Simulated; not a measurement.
# SrTiO3: geometry relaxation

System: SrTiO3 (Pm-3m, 5 atoms in the cell).
Method: DFT r2SCAN, scalar-relativistic, plane waves, PAW, no spin polarisation.

The structure derives from an entry of the Crystallography Open Database. Figures and captions count atoms from 1; the log counts them from 0 in places.

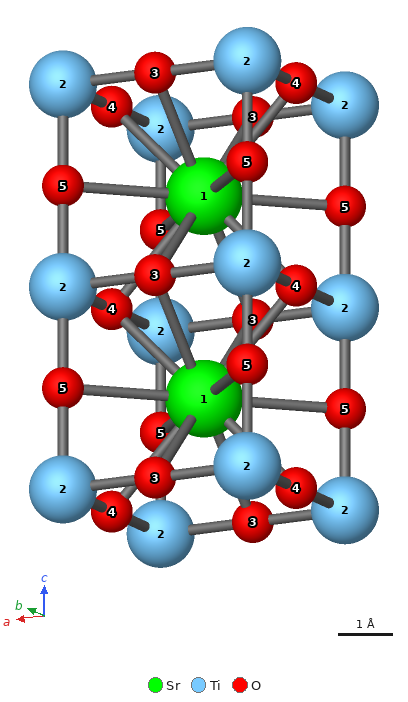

*The input geometry (ball-and-stick view of the cell of the calculation, repeated 1 × 1 × 2, seen at an oblique angle; atoms are numbered from 1 in the order of the input).*

The input
```yaml
crystal:
  lattice:
    - [3.90528, 0.0, 0.0]
    - [0.0, 3.90528, 0.0]
    - [0.0, 0.0, 3.90528]
  atoms:
    - { symbol: Sr, position: [0.5, 0.5, 0.5] }
    - { symbol: Ti, position: [0.0, 0.0, 0.0] }
    - { symbol: O, position: [0.5, 0.0, 0.0] }
    - { symbol: O, position: [0.0, 0.5, 0.0] }
    - { symbol: O, position: [0.0, 0.0, 0.5] }
basis:
  ecutwfc: 500
kpoints:
  mp_grid: { grid: [6, 6, 6] }
hamiltonian:
  xc: r2scan
scf:
  occupations: { method: gaussian, width: 0.1 }
output:
  forces: true
  stress: true
  eigenvalues: true
relax:
  adjacent_minimum: "off"
  f_tol: 0.05
  max_steps: 60
  cell: { stress_tol: 0.3, p_target: 0.72 }
```

Launched with:
```bash
dft run input.yaml --threads 2 --pin off --max-ram 5120MiB --backend cpu --events-out ev --progress --plain --runs-dir out
```

Log
```
Engine: dft, x86_64-unknown-linux-gnu
Pseudopotentials: kind: paw
Pseudopotential: Sr, paw, valence charge 10, recommended cutoff 500 eV (meta_gga), Sr.paw
Pseudopotential: Ti, paw, valence charge 12, recommended cutoff 500 eV (meta_gga), Ti.paw
Pseudopotential: O, paw, valence charge 6, recommended cutoff 500 eV (meta_gga), O.paw
Functional definition: r2SCAN
  parameter k0 = 0.174
  parameter k1 = 0.065
  parameter a1 = 4.9479
  exchange = r2scan_x(k0 = k0, k1 = k1, a1 = a1)
  correlation = r2scan_c
Crystal: 5 atoms, lattice volume = 59.560 Å³
Basis set: ecut = 500 eV, 1503 PW (Γ), exchange–correlation on 120×120×120 points (64 copies of the dense FFT grid, shifted against one another)
Bands: 25, of which v1, the nominal top of the filled ones, is band 20 counted from 1 (19 counted from 0)
Symmetry: 48 space group operations
Space group: Pm-3m (ITA 221), of the structure as read, at distance tolerance 3.9e-5 Å
k-points: 20 of 216
Non-local potential: Sr, projectors of the file, l = 0: 3, l = 1: 2, l = 2: 2
Non-local potential: Ti, projectors of the file, l = 0: 3, l = 1: 2, l = 2: 3, l = 3: 1
Non-local potential: O, projectors of the file, l = 0: 2, l = 1: 2, l = 2: 1
PAW form: soft (Blöchl's): semilocal exchange-correlation on the pseudo side does not see the compensation charge
PAW frozen core: Sr, regenerated for the run's functional (the file was generated under x = pbe(κ = 0.804, μ = 0.2195149727645171), c = pbe(β = 0.06672455060314922))
PAW frozen core: Ti, regenerated for the run's functional (the file was generated under x = pbe(κ = 0.804, μ = 0.2195149727645171), c = pbe(β = 0.06672455060314922))
PAW frozen core: O, regenerated for the run's functional (the file was generated under x = pbe(κ = 0.804, μ = 0.2195149727645171), c = pbe(β = 0.06672455060314922))
PAW one-centre angular grid: Sr, 302 points (default); XC on 160 Gauss nodes
PAW one-centre angular grid: Ti, 590 points (default); XC on 160 Gauss nodes
PAW one-centre angular grid: O, 302 points (default); XC on 160 Gauss nodes
Initial density: superposition of atomic densities (neutral atoms: chi_scale 0, normalization atom), corrected by the library's trained network
Initial wavefunctions: pseudopotential atomic-orbital guess
Functional: x = r2scan, c = r2scan; τ floored in thin density (d = 2e-4 eV/Å³)
SCF iter   1: F=—  HF=-7774.617161 eV  |F-HF|=—  |Δ(HF+E_count)|=         —  Δρ=2.01e-2  dr2=2.91e-1  dr2_τ=2.52e-1  ethr=1.77e-3  ⟨swp⟩=6.9  Hψ=2582  notcnv=0
preconditioner: auto → Resta (q_TF=auto, 2.553 Å⁻¹)  ε∞=4.9  [insulator: Δε(μ)=2.745 eV  Ē_g=13.374 eV  σ=0.100 eV  W_gap=1.00  n_scr=18 (ndim 8)  ℏωp=26.4 eV  f_vac=0.000  D(μ)=0.00/eV (n_scr^D=0)  ε∞_Penn≈4.9]
SCF iter   2: F=—  HF=-7774.724927 eV  |F-HF|=—  |Δ(HF+E_count)|=   1.08e-1  Δρ=8.90e-3  dr2=2.08e-2  dr2_τ=1.34e-2  ethr=7.27e-4  ⟨swp⟩=2.8  Hψ=1132  notcnv=0  defer=20
SCF iter   3: F=—  HF=-7774.723058 eV  |F-HF|=—  |Δ(HF+E_count)|=   1.87e-3  Δρ=3.47e-3  dr2=3.79e-3  dr2_τ=3.77e-4  ethr=5.19e-5  ⟨swp⟩=2.0  Hψ=804  notcnv=0  defer=20
SCF iter   4: F=—  HF=-7774.722953 eV  |F-HF|=—  |Δ(HF+E_count)|=   1.05e-4  Δρ=1.18e-3  dr2=4.65e-4  dr2_τ=9.13e-5  ethr=9.48e-6  ⟨swp⟩=2.6  Hψ=774  notcnv=0  defer=20
SCF iter   5: F=—  HF=-7774.722900 eV  |F-HF|=—  |Δ(HF+E_count)|=   5.28e-5  Δρ=2.29e-4  dr2=2.16e-5  dr2_τ=1.94e-6  ethr=1.16e-6  ⟨swp⟩=2.5  Hψ=726  notcnv=0  defer=20
SCF iter   6: F=—  HF=-7774.722902 eV  |F-HF|=—  |Δ(HF+E_count)|=   1.50e-6  Δρ=5.84e-5  dr2=2.31e-6  dr2_τ=1.61e-7  ethr=5.40e-8  ⟨swp⟩=2.6  Hψ=845  notcnv=0  defer=20
SCF iter   7: F=-7774.722902 eV  HF=-7774.722902 eV  |F-HF|=5.80e-8  |Δ(HF+E_count)|=   2.24e-7  Δρ=1.26e-5  dr2=9.89e-8  dr2_τ=1.04e-8  ethr=2.50e-10  ⟨swp⟩=9.6  Hψ=2747  notcnv=0
SCF 1 converged in 7 iterations: F = -7774.722902 eV  dr2 = 9.89e-8
  greatest PAW one-centre occupation: 1.000 electrons in one spin orbital (limit 2), on the Ti atom at site 1 (counted from 0), in its partial waves of l = 1
relax step   1: F+E_penalty+E_count = -7774.72290163 eV  Δ(F+E_penalty+E_count) = +0.000e0 eV  max|allowed force component| = 1.967e-29 eV/Å  Δτ_max = 0.0000 Å  P = +0.245 GPa  Ω = 59.560 Å³  (7 SCF iters, dr2 threshold 1.00e-7 eV, accepted)
Crystal: 5 atoms, lattice volume = 59.420 Å³
Initial density: handed on by an earlier stage of this run
Initial wavefunctions: those handed on with the density
iter 1 solved again at ethr=9.60e-8 eV; its pass at ethr=3.10e-3 eV (dr2=3.84e-5 eV) is discarded
SCF iter   1: F=—  HF=-7774.722392 eV  |F-HF|=—  |Δ(HF+E_count)|=         —  Δρ=2.59e-4  dr2=2.92e-5  dr2_τ=1.78e-4  ethr=9.60e-8  ⟨swp⟩=2.0  Hψ=2550  notcnv=0
preconditioner: auto → Resta (q_TF=auto, 2.554 Å⁻¹)  ε∞=5.1  [insulator: Δε(μ)=2.271 eV  Ē_g=12.984 eV  σ=0.100 eV  W_gap=1.00  n_scr=18 (ndim 8)  ℏωp=26.4 eV  f_vac=0.000  D(μ)=0.00/eV (n_scr^D=0)  ε∞_Penn≈5.1]
SCF iter   2: F=—  HF=-7774.722556 eV  |F-HF|=—  |Δ(HF+E_count)|=   1.65e-4  Δρ=9.33e-5  dr2=3.40e-6  dr2_τ=9.23e-7  ethr=7.30e-8  ⟨swp⟩=2.0  Hψ=894  notcnv=0
SCF iter   3: F=—  HF=-7774.722557 eV  |F-HF|=—  |Δ(HF+E_count)|=   3.69e-7  Δρ=4.69e-5  dr2=8.31e-7  dr2_τ=7.83e-8  ethr=1.25e-9  ⟨swp⟩=6.6  Hψ=2280  notcnv=0
SCF iter   4: F=-7774.722557 eV  HF=-7774.722557 eV  |F-HF|=2.55e-8  |Δ(HF+E_count)|=   1.25e-7  Δρ=1.47e-5  dr2=9.13e-8  dr2_τ=1.24e-8  ethr=1.25e-9  ⟨swp⟩=5.5  Hψ=1975  notcnv=0
SCF 2 converged in 4 iterations: F = -7774.722557 eV  dr2 = 9.13e-8
relax step   2: F+E_penalty+E_count = -7774.72255693 eV  Δ(F+E_penalty+E_count) = +3.447e-4 eV  max|allowed force component| = 1.288e-30 eV/Å  Δτ_max = 0.0000 Å  P = +0.694 GPa  Ω = 59.420 Å³  energy of the carried Pulay correction = +6.429e-5 eV  (4 SCF iters, dr2 threshold 5.00e-7 eV, accepted)
Initial wavefunctions: pseudopotential atomic-orbital guess (no wavefunctions were taken with the density)
iter 1 solved again at ethr=2.77e-7 eV; its pass at ethr=3.10e-3 eV (dr2=1.11e-4 eV) is discarded
SCF iter   1: F=—  HF=-7774.722518 eV  |F-HF|=—  |Δ(HF+E_count)|=         —  Δρ=1.60e-5  dr2=9.80e-8  dr2_τ=2.12e-8  ethr=2.77e-7  ⟨swp⟩=3.9  Hψ=4020  notcnv=0
eigensolver tolerance schedule: the retry pair's looser diagonalisation over-reported the residual by 1128.49 of it (diagonalisation noise at 0.11 of the residual, at the tolerance the schedule requests for it); recorded, not acted on — ethr = c·dr2/N_el stays at c = 1.0e-1
preconditioner: auto → Resta (q_TF=auto, 2.554 Å⁻¹)  ε∞=5.1  [insulator: Δε(μ)=2.268 eV  Ē_g=12.982 eV  σ=0.100 eV  W_gap=1.00  n_scr=18 (ndim 8)  ℏωp=26.4 eV  f_vac=0.000  D(μ)=0.00/eV (n_scr^D=0)  ε∞_Penn≈5.1]
SCF iter   2: F=—  HF=-7774.722523 eV  |F-HF|=—  |Δ(HF+E_count)|=   5.08e-6  Δρ=8.77e-6  dr2=3.81e-8  dr2_τ=6.22e-9  ethr=2.45e-10  ⟨swp⟩=2.9  Hψ=975  notcnv=0
SCF iter   3: F=—  HF=-7774.722523 eV  |F-HF|=—  |Δ(HF+E_count)|=  5.97e-10  Δρ=5.23e-6  dr2=1.11e-8  dr2_τ=1.37e-9  ethr=9.52e-11  ⟨swp⟩=2.4  Hψ=767  notcnv=0
SCF iter   4: F=-7774.722523 eV  HF=-7774.722523 eV  |F-HF|=1.40e-10  |Δ(HF+E_count)|=   4.44e-9  Δρ=1.51e-6  dr2=7.66e-10  dr2_τ=1.97e-10  ethr=4.50e-12  ⟨swp⟩=3.9  Hψ=2388  notcnv=0
SCF 3 converged in 4 iterations: F = -7774.722523 eV  dr2 = 7.66e-10
relax step   3: F+E_penalty+E_count = -7774.72252345 eV  Δ(F+E_penalty+E_count) = +3.348e-5 eV  max|allowed force component| = 2.656e-30 eV/Å  Δτ_max = 0.0000 Å  P = +0.694 GPa  Ω = 59.420 Å³  stress off target by 2.61e-2 GPa  SCF on the basis re-selected at this cell (its energy is not comparable with the rows above)  (4 SCF iters)
```

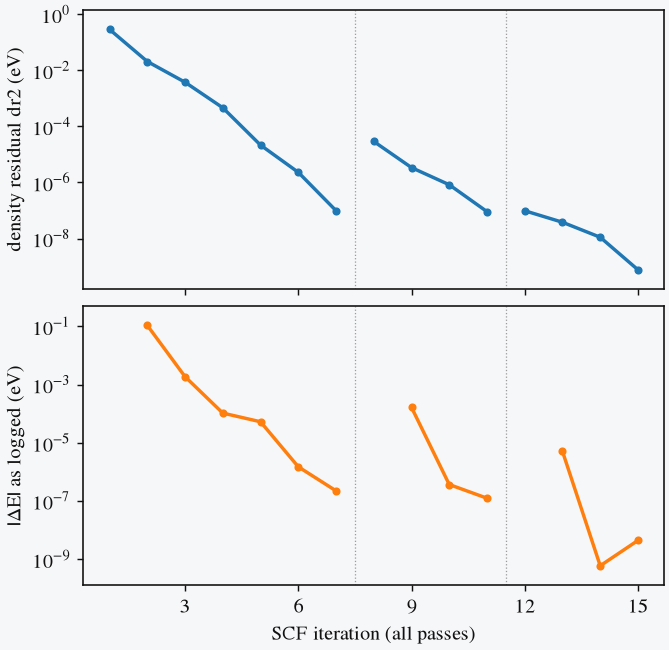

*Convergence of the self-consistent field: density residual dr2 and size of the energy change against the SCF iteration. The dotted lines part the SCF passes of the relaxation: geometry steps, rejected trials and re-solves on a re-selected basis.*

The passes take 7, 4 and 4 iterations.

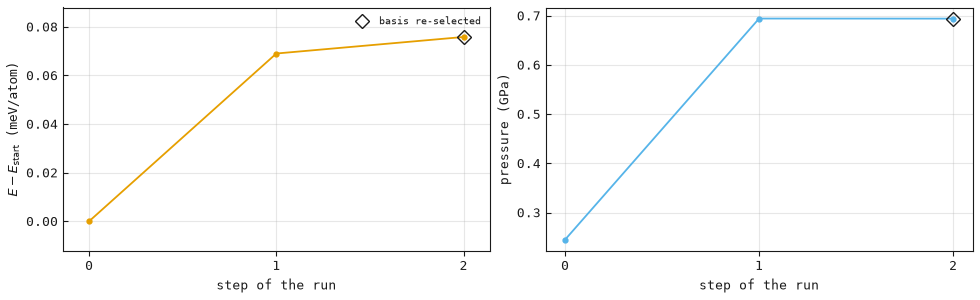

*Progress of the relaxation, step by step (the first geometry is step 0 here and step 1 in the log).*

The atoms keep their places relative to the cell (all moves are under 0.005 Å). The volume changes by −0.2 %, with a = b = c 3.905 → 3.902 Å (−0.1 %). The space group stays Pm-3m (No. 221). The energy rises by 0.1 meV per atom in 1 geometry step. With the target pressure of 0.72 GPa, the enthalpy E + pV changes by −0.1 meV per atom. All forces vanish by symmetry, so only the cell relaxes. The pressure goes from 0.24 to 0.69 GPa. A last SCF at the same geometry on a re-selected plane-wave basis shifts the energy by +0.0 meV per atom.

```
basis re-selected at this cell: Δ(F+E_penalty+E_count) = +3.348e-5 eV, ΔP = -0.000 GPa vs the last step (what re-selecting the basis moved, of the pressure what is left beyond the Pulay correction that the steps carried, after the strain that the cell walked since its last selection, with what the two solves' SCF thresholds leave and, on support functions, any second-order correction that the steps lacked; it is no measure of the basis error at this ecutwfc). This SCF's stress stands 2.61e-2 GPa from its target on what of the cell is left free (relax.cell.stress_tol is 3.00e-1 GPa) and its largest allowed force component is 2.66e-30 eV/Å (relax.f_tol is 5.00e-2 eV/Å): within both
SCF converged after 4 iterations
Free energy (F): -7774.722523 eV
Harris-Foulkes:  -7774.722523 eV  (|F-HF|=1.40e-10)
Internal energy: -7774.722523 eV  (E = F + TS)
E sigma→0 (E₀):  -7774.722523 eV
Fermi energy:    10.826682 eV
--- Per-component energies (eV) ---
  E_band       = -240.027218
  E_kinetic    = 1052.187685
  E_local      = -2379.151790  (includes V_loc(G=0)·N_el)
  E_nonlocal   = 344.441639
  E_hartree    = 832.781524
  E_xc         = -481.730894
  E_vxc        = -634.476843  (∫ρ·V_xc dr)
  E_paw        = -4249.398214  (= ΣΔE_a)
  E_vpaw       = -327.690877  (= ΣTr[D̂ρ^β])
  E_aug_tail   = 0.003417  (compensation charges beyond the density's cutoff)
  E_vtau       = 39.095764  (kinetic-family band-sum trace: ∫τ·v_τ [+ j·A + Jᵃ·Aᵃ] dr)
  E_ewald      = -2893.360575
  E_core_change = -0.495316  (= ΣΔE_core)
  E_smearing   = -0.000000  (= −TS)
  E_closure    = 0.000000  (closes the sum)
  Σ components = -7774.722523   (vs F -7774.722523, Δ=0.00e0)
--- Forces (eV/Å), atoms counted from 1 ---
  atom   1  Sr    -0.00000000     0.00000000    -0.00000000
  atom   2  Ti     0.00000000    -0.00000000    -0.00000000
  atom   3  O      0.00000000     0.00000000    -0.00000000
  atom   4  O      0.00000000     0.00000000    -0.00000000
  atom   5  O     -0.00000000     0.00000000    -0.00000000
  max |Σ_I F_I| component: 3.94e-30 eV/Å
--- Stress (GPa, compression-positive) ---
        0.693945      -0.000000       0.000000
       -0.000000       0.693945      -0.000000
        0.000000      -0.000000       0.693945
  P = ⅓ Tr σ = 0.6939 GPa (6.939 kbar)
--- Band table (eV; the first three rows and the last of 20) ---
  k-point 0: bands = ["-48.9795", "-24.1634", "-24.1634", "-24.1634", "-24.0376", "-8.7399", "-7.7776", "-7.7776", "-5.4165", "-5.4165", "-5.4165", "6.8042", "6.8042", "6.8042", "8.4746", "8.4746", "8.4746", "9.3279", "9.3279", "9.3279", "11.9610", "11.9610", "11.9610", "14.3572", "14.3572"]
  k-point 1: bands = ["-48.9791", "-24.2025", "-24.1626", "-24.1626", "-24.0120", "-8.7373", "-7.7684", "-7.7521", "-5.4044", "-5.4044", "-5.2765", "6.4460", "6.7908", "6.7908", "8.1577", "8.1577", "8.2561", "8.5725", "9.1796", "9.1796", "11.9989", "12.5134", "12.5134", "14.3624", "15.1334"]
  k-point 2: bands = ["-48.9784", "-24.2626", "-24.1611", "-24.1611", "-23.9784", "-8.8187", "-7.7501", "-7.5632", "-5.3799", "-5.3799", "-5.0297", "5.6663", "6.7827", "6.7827", "7.5729", "7.5965", "7.5965", "7.8696", "9.0060", "9.0060", "12.0770", "13.4384", "13.4384", "14.3692", "16.2403"]
  k-point 19: bands = ["-48.9753", "-24.2355", "-24.2355", "-24.2355", "-23.9753", "-7.3943", "-7.3943", "-7.3943", "-5.6790", "-5.6790", "-5.6790", "4.9771", "5.3857", "5.3857", "5.9071", "5.9071", "5.9071", "9.6923", "9.6923", "9.6923", "14.5642", "14.5642", "14.5642", "17.3910", "17.3910"]
--- Relaxed structure (2 steps of the walk, 2 accepted, 1 SCFs on fresh bases) ---
  F+E_penalty+E_count = -7774.72252345 eV   max|allowed force component| = 2.656e-30 eV/Å   (the final SCF, on the basis selected at the relaxed cell)
  cell:  # Å, volume = 59.4204 Å³
    - [3.902221986984942, 0.0, 4.81482486096809e-35]
    - [1.6049416203226965e-35, 3.902221986984942, 0.0]
    - [3.209883240645393e-35, 0.0, 3.902221986984942]
  atoms:
    - { symbol: Sr, position: [0.5, 0.5, 0.5] }
    - { symbol: Ti, position: [0.0, 1.5250732454948832e-38, 1.6053402584156664e-38] }
    - { symbol: O, position: [0.5, 1.1237381808909665e-38, 1.6053402584156288e-38] }
    - { symbol: O, position: [-1.3205181069166263e-73, 0.5, 1.6053402584156664e-38] }
    - { symbol: O, position: [0.0, 1.5250732454948832e-38, 0.5] }
```

Trajectory as extended XYZ (Å, eV, eV/Å), 3 frames, from step=1 to step=3
```
5
Lattice="3.9053 0.0000 0.0000 0.0000 3.9053 0.0000 0.0000 0.0000 3.9053" Properties=species:S:1:pos:R:3:forces:R:3 step=1 energy=-7774.72290 pressure_GPa=0.24
Sr    1.9526    1.9526    1.9526    0.0000   0.0000   0.0000
Ti    0.0000    0.0000    0.0000    0.0000   0.0000   0.0000
O     1.9526    0.0000    0.0000    0.0000   0.0000   0.0000
O     0.0000    1.9526    0.0000    0.0000   0.0000   0.0000
O     0.0000    0.0000    1.9526    0.0000   0.0000   0.0000
5
Lattice="3.9022 0.0000 0.0000 0.0000 3.9022 0.0000 0.0000 0.0000 3.9022" Properties=species:S:1:pos:R:3:forces:R:3 step=2 energy=-7774.72256 pressure_GPa=0.69
Sr    1.9511    1.9511    1.9511    0.0000   0.0000   0.0000
Ti    0.0000    0.0000    0.0000    0.0000   0.0000   0.0000
O     1.9511    0.0000    0.0000    0.0000   0.0000   0.0000
O     0.0000    1.9511    0.0000    0.0000   0.0000   0.0000
O     0.0000    0.0000    1.9511    0.0000   0.0000   0.0000
5
Lattice="3.9022 0.0000 0.0000 0.0000 3.9022 0.0000 0.0000 0.0000 3.9022" Properties=species:S:1:pos:R:3:forces:R:3 step=3 energy=-7774.72252 pressure_GPa=0.69
Sr    1.9511    1.9511    1.9511    0.0000   0.0000   0.0000
Ti    0.0000    0.0000    0.0000    0.0000   0.0000   0.0000
O     1.9511    0.0000    0.0000    0.0000   0.0000   0.0000
O     0.0000    1.9511    0.0000    0.0000   0.0000   0.0000
O     0.0000    0.0000    1.9511    0.0000   0.0000   0.0000
```

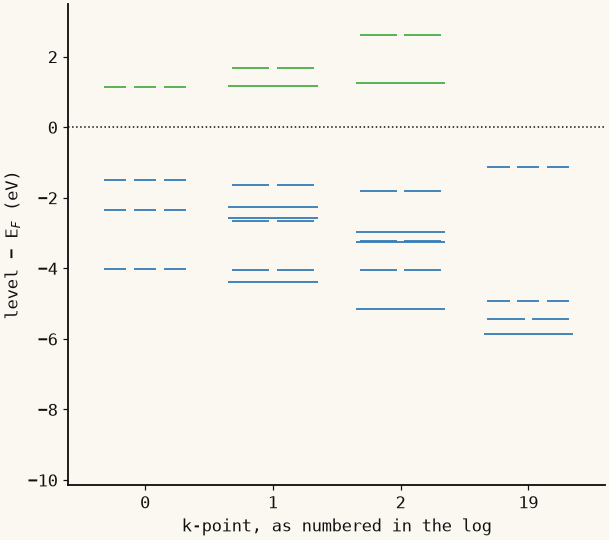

*Kohn–Sham levels near the Fermi level (dotted) at the few k-points that the log prints; levels within 0.02 eV of each other stand side by side.*

Among these points the highest filled and lowest empty levels are 2.27 eV apart, which is the gap on the mesh.

Summary

```tsv
quantity	value
outcome	converged
space group (tolerance 0.01 Å)	Pm-3m (221)
electrons treated	40
free energy	−7774.7225 eV
Fermi energy	10.827 eV
gap on the k-point mesh	2.27 eV
pressure	0.69 GPa
final volume	59.42 Å³
largest force (length of the vector) at the end	under 0.001 eV/Å
final cell	a = 3.902 Å, b = 3.902 Å, c = 3.902 Å, α = 90.00°, β = 90.00°, γ = 90.00°
hardware	2 threads of Intel Xeon @ 2.50GHz (Skylake/Cascade Lake), 189 GiB of memory available, shared host
wall time	18 s (CPU time 31 s)
peak memory	0.51 GiB
```
